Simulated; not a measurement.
Single-point calculation of EuYAl$_{2}$Ge$_{2}$

The run: single-point calculation of EuYAl$_{2}$Ge$_{2}$ (12 atoms in the cell). Method and program: DFT PBE, scalar-relativistic, plane waves, PAW, spin-polarised.

The structure derives from a Materials Project entry. It belongs to a series of runs on one base structure; here: search for the state of the open shells. Figures and captions count atoms from 1; the log counts them from 0 in places.

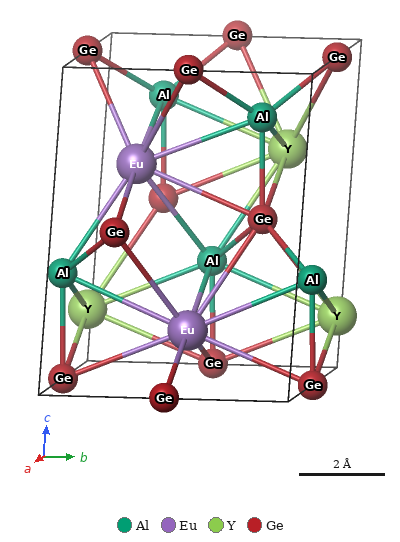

The structure as given in the input (ball-and-stick view of the cell of the calculation, seen slightly off an axis). An atom can appear more than once, as a periodic image.

The input:
```yaml
crystal:
  lattice:
    - [-4.240581075, -4.240581075, 0.0]
    - [4.240581075, -4.240581075, 0.0]
    - [2.1202905375, 2.1202905375, 7.3970374892]
  atoms:
    - { symbol: Al, position: [0.1607457361, 0.4981597217, 0.3319423137] }
    - { symbol: Al, position: [0.668897982, -0.0016122233, 0.3373194521] }
    - { symbol: Al, position: [0.6635448755, 0.7491176836, 0.8271638973] }
    - { symbol: Al, position: [0.1643120301, 0.257084437, 0.8314797891] }
    - { symbol: Eu, position: [0.5857494004, 0.5003852206, 0.1642229507], spin: 6.0 }
    - { symbol: "Y", position: [0.0841746688, 0.0010100997, 0.1662534745] }
    - { symbol: Eu, position: [0.5847655243, 0.2462021364, 0.6668294415], spin: 6.0 }
    - { symbol: "Y", position: [0.0819545828, 0.7527997006, 0.6700448678] }
    - { symbol: Ge, position: [1.0037022728, 0.5035708633, 1.0029442238] }
    - { symbol: Ge, position: [0.4971644598, -3.061e-07, 0.9982380203] }
    - { symbol: Ge, position: [0.4985698686, 0.7503195821, 0.4990475343] }
    - { symbol: Ge, position: [1.0006453026, 0.2554818388, 0.5014342906] }
basis:
  ecutwfc: 420
kpoints:
  mp_grid: { grid: [4, 4, 4], shift: [0.0, 0.0, 0.0] }
hamiltonian:
  xc: pbe
scf:
  occupations: { method: gaussian, width: 0.05 }
output:
  forces: true
  stress: true
  eigenvalues: true
  populations: true
  hubbard: { sites: [{ species: Eu, l: f }] }
magnetization:
  spin_polarized: true
```

Launch command:
```bash
dft run input.yaml --threads 8 --pin off --max-ram 14336MiB --backend cpu --events-out ev --progress --plain --runs-dir out
```

The program's output:
```
Warning: where an SCF of this run starts from atoms to list the orders of its open shells, Eu (sites 4, 6, from 0) starts with 6.32 μB on its 4f shell, in the place of the 6.00 μB that the deck gives it: an open f shell starts with all that it can hold by Hund's first rule. To start from spheres of the given moment, type scf.initial_density.shell_occupations: []
Eu: projections on atomic orbitals take those of the free atom [Kr 4d10] 4f7 5s2 5p6 5d0 6s2, of charge +0.00 (hamiltonian.pseudopotentials.projection_atoms); the dataset's partial waves leave at most 1.0e-3 of an orbital's norm unspanned inside its sphere
Engine: dft, aarch64-unknown-linux-gnu
Pseudopotentials: kind: paw
Pseudopotential: Al, paw, valence charge 3, recommended cutoff 420 eV (normal), Al.paw
Pseudopotential: Eu, paw, valence charge 17, recommended cutoff 420 eV (normal), Eu.paw
Pseudopotential: Y, paw, valence charge 11, recommended cutoff 420 eV (normal), Y.paw
Pseudopotential: Ge, paw, valence charge 14, recommended cutoff 420 eV (normal), Ge.paw
Functional definition: PBE
  parameter kappa = 0.804
  parameter beta = 0.06672455060314922
  exchange = pbe_x(kappa = kappa, mu = beta*pi^2/3)
  correlation = pbe_c(beta = beta)
Crystal: 12 atoms, lattice volume = 266.035 Å³
Basis set: ecut = 420 eV, 5179 PW (Γ), exchange–correlation on 90×90×108 points (8 copies of the dense FFT grid, shifted against one another)
Bands: 82, of which v1, the nominal top of the filled ones, is band 62 counted from 1 (61 counted from 0)
Symmetry: 1 space group operations
Space group: P1 (ITA 1), of the structure as read, at distance tolerance 6.4e-5 Å
Magnetic group: BNS 1.1 (UNI 1), of the structure as read, at distance tolerance 6.4e-5 Å
k-points: 36 of 64 (time reversal used)
Non-local potential: Al, projectors of the file, l = 0: 2, l = 1: 2, l = 2: 1
Non-local potential: Eu, projectors of the file, l = 0: 3, l = 1: 2, l = 2: 2, l = 3: 3
Non-local potential: Y, projectors of the file, l = 0: 3, l = 1: 2, l = 2: 2, l = 3: 1
Non-local potential: Ge, projectors of the file, l = 0: 2, l = 1: 2, l = 2: 3, l = 3: 1
PAW form: soft (Blöchl's): semilocal exchange-correlation on the pseudo side does not see the compensation charge
PAW one-centre angular grid: Al, 110 points (default); XC on 64 Gauss nodes
PAW one-centre angular grid: Eu, 590 points (default); XC on 64 Gauss nodes
PAW one-centre angular grid: Y, 590 points (default); XC on 64 Gauss nodes
PAW one-centre angular grid: Ge, 590 points (default); XC on 64 Gauss nodes
Initial density: superposition of atomic densities (chi_scale 0.1, normalization cell, long waves kept (reshape's long-wave potential 0.01 eV rms))
Starting moments: Σ|m| = 12 μB on 2 of 12 sites
Initial wavefunctions: pseudopotential atomic-orbital guess
Functional: x = pbe(κ = 0.804, μ = 0.2195149727645171), c = pbe(β = 0.06672455060314922)
iter 1 solved again at ethr=1.57e-3 eV; its pass at ethr=3.10e-3 eV (dr2=1.95e0 eV) is discarded
SCF iter   1: F=—  HF=-44566.699216 eV  |F-HF|=—  |Δ(HF+E_count)|=         —  Δρ=1.77e-2 (↑1.59e-2 ↓1.77e-2)  dr2=1.96e0  dr2_m=3.11e-1  M=13.164 μB ∫|m|=13.294 μB  β_m=0.30  ethr=1.57e-3  ⟨swp⟩=1.4  Hψ=29751  notcnv=0
Mixer restart at iter 1: flushing history
preconditioner: auto → Kerker (q_TF=auto, 2.402 Å⁻¹)  [metal: Δε(μ)=0.010 eV  Ē_g=16.497 eV  σ=0.050 eV  W_gap=0.11  n_scr=66 (ndim 8)  ℏωp=24.5 eV  f_vac=0.000  D(μ)=15.20/eV (n_scr^D=142)]
spin=Collinear: Kerker preconditioning applied to the charge; magnetization (m = ρ↑ − ρ↓) channel mixes plain (no charge-response kernel on spin).
SCF iter   2: F=—  HF=-44566.695109 eV  |F-HF|=—  |Δ(HF+E_count)|=   4.11e-3  Δρ=1.32e-2 (↑1.25e-2 ↓1.32e-2)  dr2=1.10e0  dr2_m=1.87e-1  M=13.249 μB ∫|m|=13.402 μB  β_m=0.65  ethr=1.57e-3  ⟨swp⟩=2.1  Hψ=7139  notcnv=0
SCF iter   3: F=—  HF=-44567.000084 eV  |F-HF|=—  |Δ(HF+E_count)|=   3.05e-1  Δρ=5.85e-3 (↑5.85e-3 ↓2.67e-3)  dr2=1.08e-1  dr2_m=2.13e-2  M=13.520 μB ∫|m|=13.785 μB  β_m=0.71  ethr=8.84e-4  ⟨swp⟩=4.0  Hψ=10202  notcnv=0  defer=3
SCF iter   4: F=—  HF=-44567.166142 eV  |F-HF|=—  |Δ(HF+E_count)|=   1.66e-1  Δρ=4.10e-3 (↑4.10e-3 ↓1.20e-3)  dr2=7.31e-2  dr2_m=7.68e-3  M=13.654 μB ∫|m|=13.943 μB  β_m=0.86  ethr=8.69e-5  ⟨swp⟩=3.7  Hψ=12984  notcnv=0  defer=106
SCF iter   5: F=—  HF=-44567.283076 eV  |F-HF|=—  |Δ(HF+E_count)|=   1.17e-1  Δρ=1.61e-3 (↑1.61e-3 ↓7.52e-4)  dr2=1.78e-2  dr2_m=1.21e-3  M=13.795 μB ∫|m|=14.081 μB  β_m=0.93  ethr=5.90e-5  ⟨swp⟩=3.6  Hψ=13283  notcnv=0  defer=624
SCF iter   6: F=—  HF=-44567.304356 eV  |F-HF|=—  |Δ(HF+E_count)|=   2.13e-2  Δρ=4.67e-4 (↑4.67e-4 ↓2.38e-4)  dr2=7.14e-4  dr2_m=1.26e-4  M=13.871 μB ∫|m|=14.149 μB  β_m=0.83  ethr=1.43e-5  ⟨swp⟩=3.5  Hψ=12333  notcnv=0  defer=692
SCF iter   7: F=—  HF=-44567.303907 eV  |F-HF|=—  |Δ(HF+E_count)|=   4.50e-4  Δρ=4.83e-4 (↑4.83e-4 ↓1.29e-4)  dr2=8.56e-4  dr2_m=1.38e-4  M=13.884 μB ∫|m|=14.163 μB  β_m=0.71  ethr=5.76e-7  ⟨swp⟩=2.1  Hψ=11227  notcnv=0  defer=686
SCF iter   8: F=—  HF=-44567.304071 eV  |F-HF|=—  |Δ(HF+E_count)|=   1.65e-4  Δρ=1.53e-4 (↑1.53e-4 ↓6.18e-5)  dr2=1.13e-4  dr2_m=1.35e-5  M=13.890 μB ∫|m|=14.170 μB  β_m=0.85  ethr=5.76e-7  ⟨swp⟩=2.0  Hψ=10741  notcnv=0  defer=686
SCF iter   9: F=—  HF=-44567.304094 eV  |F-HF|=—  |Δ(HF+E_count)|=   2.28e-5  Δρ=2.64e-5 (↑2.64e-5 ↓1.99e-5)  dr2=6.40e-6  dr2_m=3.45e-7  M=13.894 μB ∫|m|=14.174 μB  β_m=0.93  ethr=9.10e-8  ⟨swp⟩=2.0  Hψ=10238  notcnv=0  defer=686
SCF iter  10: F=—  HF=-44567.304552 eV  |F-HF|=—  |Δ(HF+E_count)|=   4.58e-4  Δρ=9.47e-6 (↑9.47e-6 ↓7.22e-6)  dr2=6.28e-7  dr2_m=3.32e-8  M=13.895 μB ∫|m|=14.175 μB  β_m=0.77  ethr=5.16e-9  ⟨swp⟩=2.3  Hψ=10306  notcnv=0  defer=686
SCF iter  11: F=—  HF=-44567.304552 eV  |F-HF|=—  |Δ(HF+E_count)|=   3.18e-7  Δρ=3.47e-6 (↑3.47e-6 ↓2.10e-6)  dr2=8.96e-8  dr2_m=5.96e-9  M=13.895 μB ∫|m|=14.175 μB  β_m=0.88  ethr=5.06e-10  ⟨swp⟩=2.0  Hψ=10171  notcnv=0  defer=686
SCF iter  12: F=—  HF=-44567.304552 eV  |F-HF|=—  |Δ(HF+E_count)|=   9.39e-9  Δρ=3.39e-6 (↑3.39e-6 ↓9.17e-7)  dr2=3.51e-8  dr2_m=6.27e-9  M=13.895 μB ∫|m|=14.175 μB  β_m=0.71  ethr=7.22e-11  ⟨swp⟩=2.0  Hψ=10277  notcnv=0  defer=686
SCF iter  13: F=-44567.304552 eV  HF=-44567.304552 eV  |F-HF|=7.46e-8  |Δ(HF+E_count)|=   6.32e-9  Δρ=5.27e-6 (↑5.27e-6 ↓5.04e-7)  dr2=7.63e-8  dr2_m=1.76e-8  M=13.895 μB ∫|m|=14.175 μB  ethr=2.83e-11  ⟨swp⟩=11.4  Hψ=29133  notcnv=0
SCF 1 converged in 13 iterations: F = -44567.304552 eV  dr2 = 7.63e-8
  greatest PAW one-centre occupation: 0.999 electrons in one spin orbital (limit 2), on the Eu atom at site 6 (counted from 0), in its partial waves of l = 0
```

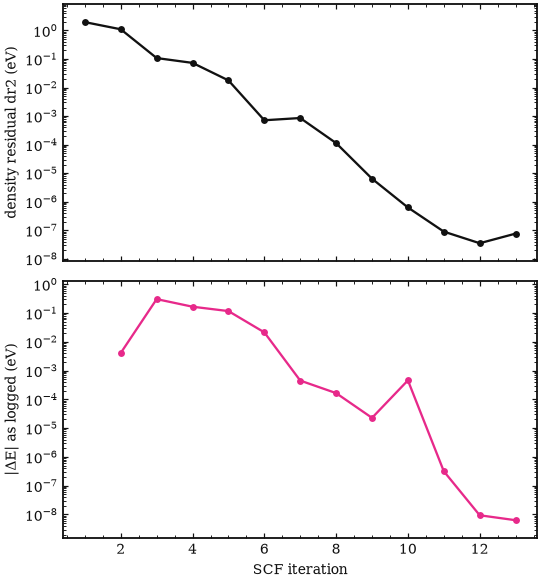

Convergence of the self-consistent field: density residual dr2 and size of the energy change against the SCF iteration. The residual comes down, with one marked jump up, by a factor of about 2, at step 13.

```
SCF converged after 13 iterations
Magnetization: 13.8952 μB (68.9476 up, 55.0524 down)
Absolute magnetization: 14.1778 μB (∫|ρ↑−ρ↓|, with the PAW one-centre terms)
Spin contamination: 0.1195 ħ² per cell (⟨S²⟩ above its minimum at these occupations)
Per-site moments (μB) at R_I (Å): [(0.00553084527839136, 0.9973658946089285), (0.0044148906346233195, 1.0031191739666363), (0.004249236991088372, 1.0011812120488695), (0.005910405470391546, 1.0070739472218073), (6.705429120787886, 1.3183651401489063), (-0.0027932055340704745, 1.3276302896254084), (6.706438838998021, 1.323435846497821), (-0.004281440308643762, 1.3196018968422678), (-0.009097680013386398, 1.0041232658001646), (-0.011134570530439737, 1.021880107682936), (-0.010507564300213683, 1.0011812120488695), (-0.008910681143299638, 0.9973658946089285)]
Free energy (F): -44567.304552 eV
Harris-Foulkes:  -44567.304552 eV  (|F-HF|=7.46e-8)
Internal energy: -44567.296149 eV  (E = F + TS)
E sigma→0 (E₀):  -44567.300350 eV
Entropy (-TS):   -0.008403 eV (-0.700 meV/atom)
Fermi energy:    10.230452 eV
--- Per-component energies (eV) ---
  E_band       = -695.596772
  E_kinetic    = 1862.950791
  E_local      = -15241.227671  (includes V_loc(G=0)·N_el)
  E_nonlocal   = 2741.781238
  E_hartree    = 6467.773274
  E_xc         = -1170.562164
  E_vxc        = -1189.207570  (∫ρ·V_xc dr)
  E_paw        = -28366.750234  (= ΣΔE_a)
  E_vpaw       = -1805.421136  (= ΣTr[D̂ρ^β])
  E_aug_tail   = 0.001291  (compensation charges beyond the density's cutoff)
  E_ewald      = -10861.262673
  E_smearing   = -0.008403  (= −TS)
  E_closure    = 0.000000  (closes the sum)
  Σ components = -44567.304552   (vs F -44567.304552, Δ=0.00e0)
--- Forces (eV/Å), atoms counted from 1 ---
  atom   1  Al    -0.07456879    -0.45623195    -0.00686852
  atom   2  Al    -0.01250756    -0.17844805    -0.53275832
  atom   3  Al     0.05014609     0.03632011     0.26472608
  atom   4  Al    -0.30404103     0.00602396     0.03146472
  atom   5  Eu     0.16222736     0.09931356     0.05475141
  atom   6  Y     -0.04130770     0.05964685    -0.04782350
  atom   7  Eu     0.17436558    -0.02786307     0.00322666
  atom   8  Y     -0.06008948    -0.12527194    -0.08508337
  atom   9  Ge     0.17739754     0.04185138    -0.08235486
  atom  10  Ge    -0.02200805    -0.02347345     0.31105556
  atom  11  Ge    -0.00415803     0.22798102    -0.01087493
  atom  12  Ge    -0.04544391     0.34016448     0.10055181
  max |Σ_I F_I| component: 1.29e-5 eV/Å
--- Stress (GPa, compression-positive) ---
       -0.317615       0.032579       0.095221
        0.032579       0.178041       0.299658
        0.095221       0.299658      -0.655008
  P = ⅓ Tr σ = -0.2649 GPa (-2.649 kbar)
--- Band table (eV; the first three rows and the last of 72) ---
  k-point 0 ↑: bands = ["-32.6823", "-32.6410", "-30.8436", "-30.8384", "-14.1006", "-14.0990", "-14.0875", "-14.0856", "-14.0769", "-14.0737", "-14.0487", "-14.0473", "-14.0412", "-14.0359", "-14.0355", "-14.0295", "-14.0284", "-14.0272", "-14.0262", "-14.0245", "-14.0188", "-13.9824", "-13.9819", "-13.9737", "-12.7045", "-12.6786", "-12.6665", "-12.6595", "-12.6283", "-12.6099", "-9.6461", "-9.6397", "-9.6319", "-9.6270", "-9.6147", "-9.5312", "-0.4138", "1.2036", "1.2561", "1.3530", "3.7161", "4.5553", "4.6345", "7.0201", "7.0269", "7.7127", "7.7392", "8.0642", "8.1314", "8.3503", "8.6528", "8.6853", "8.8580", "8.9023", "8.9324", "9.7933", "9.8872", "9.9098", "9.9110", "9.9179", "9.9247", "9.9302", "9.9312", "9.9365", "9.9486", "10.0058", "10.0136", "10.0529", "10.0552", "10.0754", "11.0042", "11.0267", "11.7400", "11.7744", "12.2852", "12.4140", "12.9355", "12.9710", "13.0381", "13.0996", "13.1297", "13.3048"]
  k-point 1 ↑: bands = ["-32.6823", "-32.6411", "-30.8433", "-30.8387", "-14.1006", "-14.0991", "-14.0874", "-14.0856", "-14.0769", "-14.0737", "-14.0487", "-14.0473", "-14.0412", "-14.0358", "-14.0355", "-14.0297", "-14.0286", "-14.0272", "-14.0258", "-14.0244", "-14.0188", "-13.9824", "-13.9819", "-13.9737", "-12.7048", "-12.6775", "-12.6631", "-12.6590", "-12.6282", "-12.6146", "-9.6461", "-9.6398", "-9.6326", "-9.6232", "-9.6056", "-9.5444", "-0.2528", "0.8274", "1.2569", "1.3416", "4.3351", "4.5598", "4.6303", "7.0290", "7.0350", "7.2168", "7.6799", "7.7129", "8.0783", "8.1435", "8.6968", "8.7286", "8.8956", "8.9310", "9.0599", "9.4624", "9.8955", "9.8992", "9.9137", "9.9175", "9.9273", "9.9337", "9.9397", "9.9452", "9.9632", "9.9869", "9.9932", "10.0259", "10.0674", "10.0705", "11.4996", "11.6179", "11.6587", "11.6957", "12.4908", "12.7363", "12.7510", "12.9452", "13.0547", "13.1938", "13.2598", "13.4963"]
  k-point 2 ↑: bands = ["-32.6823", "-32.6411", "-30.8430", "-30.8390", "-14.1006", "-14.0991", "-14.0874", "-14.0857", "-14.0769", "-14.0738", "-14.0487", "-14.0474", "-14.0412", "-14.0358", "-14.0355", "-14.0299", "-14.0287", "-14.0272", "-14.0256", "-14.0242", "-14.0188", "-13.9824", "-13.9819", "-13.9737", "-12.7050", "-12.6767", "-12.6617", "-12.6551", "-12.6277", "-12.6208", "-9.6441", "-9.6410", "-9.6336", "-9.6228", "-9.5779", "-9.5732", "0.1678", "0.2354", "1.2576", "1.3393", "4.5616", "4.6239", "5.6338", "5.6870", "7.0298", "7.0346", "7.7120", "7.7427", "8.0847", "8.1430", "8.6580", "8.6829", "8.8957", "8.9335", "9.1228", "9.1568", "9.8787", "9.8819", "9.9201", "9.9217", "9.9336", "9.9358", "9.9427", "9.9454", "9.9753", "9.9769", "9.9990", "10.0016", "10.0764", "10.0785", "11.7265", "11.7710", "12.3177", "12.3741", "12.5494", "12.5685", "12.7051", "12.7314", "13.1818", "13.2242", "13.4491", "13.4706"]
  k-point 35 ↓: bands = ["-32.6838", "-32.6434", "-27.8248", "-27.8219", "-14.1017", "-14.0996", "-14.0885", "-14.0860", "-14.0788", "-14.0748", "-14.0522", "-14.0484", "-14.0437", "-14.0394", "-14.0370", "-14.0317", "-14.0303", "-14.0296", "-14.0290", "-14.0267", "-14.0221", "-13.9870", "-13.9834", "-13.9769", "-12.7046", "-12.6798", "-12.6673", "-12.6603", "-12.6353", "-12.6265", "-7.4501", "-7.4456", "-7.4189", "-7.4055", "-7.3321", "-7.3267", "0.7048", "0.7736", "1.3622", "1.4268", "3.9678", "4.0152", "5.5420", "5.6203", "6.9442", "6.9846", "7.4620", "7.5157", "7.8185", "7.8722", "9.3454", "9.3825", "9.6827", "9.7192", "10.3102", "10.3671", "10.9427", "10.9727", "11.2903", "11.3380", "11.9456", "11.9616", "12.8946", "12.9579", "13.0759", "13.1263", "13.5831", "13.6278", "13.7802", "13.8014", "13.9531", "13.9628", "14.1881", "14.2158", "14.4580", "14.4624", "14.5227", "14.5349", "14.6082", "14.6108", "14.6922", "14.6974"]
--- Löwdin populations: 12 sites ---
  site symbol       q [e]    m [muB]
     0     Al      2.9393     0.0183
     1     Al      2.9466     0.0165
     2     Al      2.9449     0.0152
     3     Al      2.9412     0.0185
     4     Eu     17.0481     6.9571
     5      Y     10.3920     0.0010
     6     Eu     17.0549     6.9562
     7      Y     10.4110    -0.0027
     8     Ge     14.2658    -0.0240
     9     Ge     14.2626    -0.0275
    10     Ge     14.2673    -0.0268
    11     Ge     14.2658    -0.0238
  spilling = 0.002102 (of n_electrons = 124.000000)
--- Occupation matrices: 2 shells (Löwdin-built; ε = 2.00e-2, provisional) ---
  Eu4 f_4F: site group C1 (1)
  Eu4 f_4F up     Tr n = 6.7478  λ = 0.951 0.955 0.960 0.963 0.965 0.977 0.978  [7× z3 0.14 A(1.00)]
  Eu4 f_4F dn     Tr n = 0.0292  λ = 0.003 0.004 0.004 0.004 0.004 0.005 0.006  [7× z3 0.14 A(1.00)]
  Eu6 f_4F: site group C1 (1)
  Eu6 f_4F up     Tr n = 6.7461  λ = 0.948 0.956 0.960 0.963 0.965 0.976 0.978  [7× z3 0.14 A(1.00)]
  Eu6 f_4F dn     Tr n = 0.0291  λ = 0.003 0.004 0.004 0.004 0.004 0.005 0.006  [7× z3 0.14 A(1.00)]
  Tr n, λ and their labels are of the run-group-symmetrised matrices; stabiliser: 1 of 2 elements of G0×{1,Θ} (closed), max defect 8.3e-16 at τ = 4.2e-3
```

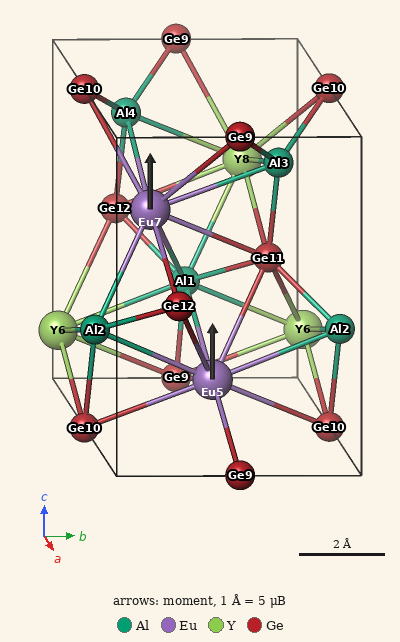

Magnetic moments of the sites as black arrows (ball-and-stick view of the cell of the calculation, seen at an oblique angle; atoms are numbered from 1 in the order of the input); small moments hardly show. The run is collinear, so the axis drawn is arbitrary. Site moments: Eu5, Eu7 (6.71 μB). They are counted near the atoms and needn't add up to the moment of the cell.

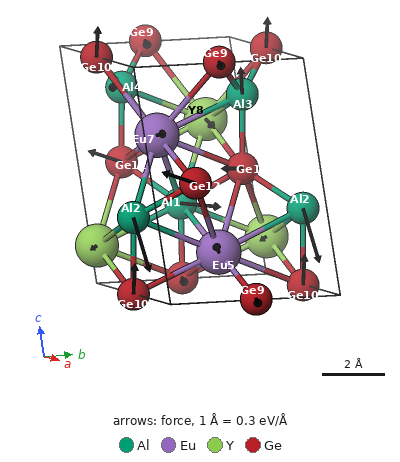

Forces on the atoms as black arrows (ball-and-stick view of the cell of the calculation, seen slightly off an axis; atoms are numbered from 1 in the order of the input). The largest act on Al2 (0.56 eV/Å); Al1 (0.46 eV/Å); Ge12 (0.36 eV/Å); Ge10 (0.31 eV/Å), among others. The geometry is not a stationary point of this energy.

Results in brief:

| quantity | value |
| --- | --- |
| outcome | converged |
| electrons treated | 124 |
| free energy | −44567.3046 eV |
| Fermi energy | 10.230 eV |
| gap on the k-point mesh | none (metallic) |
| net moment of the cell | 13.90 μB |
| integrated absolute moment | 14.18 μB |
| largest force (length of the vector) | 0.562 eV/Å |
| hardware | 8 threads of Arm Neoverse V1, 24 GiB of memory available, shared host |
| wall time | 54 s (CPU time 6.9 min) |
| peak memory | 2 GiB |

The electronic state found may not be the lowest one.
